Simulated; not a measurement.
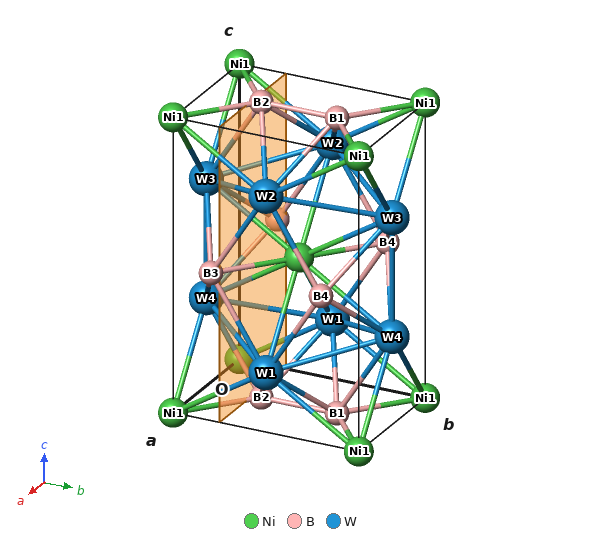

For NiB₂W₂, the end point of a relaxation at fixed volume with DFT PBE, scalar-relativistic, plane waves, PAW: the shaded plane is a symmetry element of the crystal. Symmetry computed with spglib at a tolerance of 0.002 Å; standard conventional cell.

a = 3.145 Å, b = 4.476 Å, c = 6.956 Å, α = 90.00°, β = 90.00°, γ = 90.00°.

```tsv
atom	x	y	z
Ni1	0.0000	0.0000	0.0000
B1	0.5000	0.7038	0.0000
B2	0.5000	0.2962	0.0000
W1	0.0000	0.5000	0.2015
W2	0.0000	0.5000	0.7985
Ni2	0.5000	0.5000	0.5000
B3	0.0000	0.2038	0.5000
B4	0.0000	0.7962	0.5000
W3	0.5000	0.0000	0.7015
W4	0.5000	0.0000	0.2985
```

Is it a mirror or a glide plane, and what is the operation?

It is a glide plane with glide vector (1/2, 0, 1/2), parallel to (0 1 0), through (1/2, 1/4, 1/2): x, y, z → x+1/2, −y+1/2, z+1/2.

Onto which atom does it carry each atom (up to whole multiples of a, b and c)?

Ni1 → Ni2, B1 → B4, B2 → B3, W1 → W3, W2 → W4, Ni2 → Ni1, B3 → B2, B4 → B1, W3 → W1, W4 → W2.

What is the crystal's space group?

Immm (No. 71).

The PBE fixed-volume relaxation behind this (5 atoms in its input) needed 3.1 min of wall time on one thread of Arm Neoverse V2. Launch command: `dft run input.yaml --threads 1 --pin off --max-ram 2560MiB --backend cpu --events-out ev --progress --plain --runs-dir out`. The host was shared with other jobs. The program was a development build.
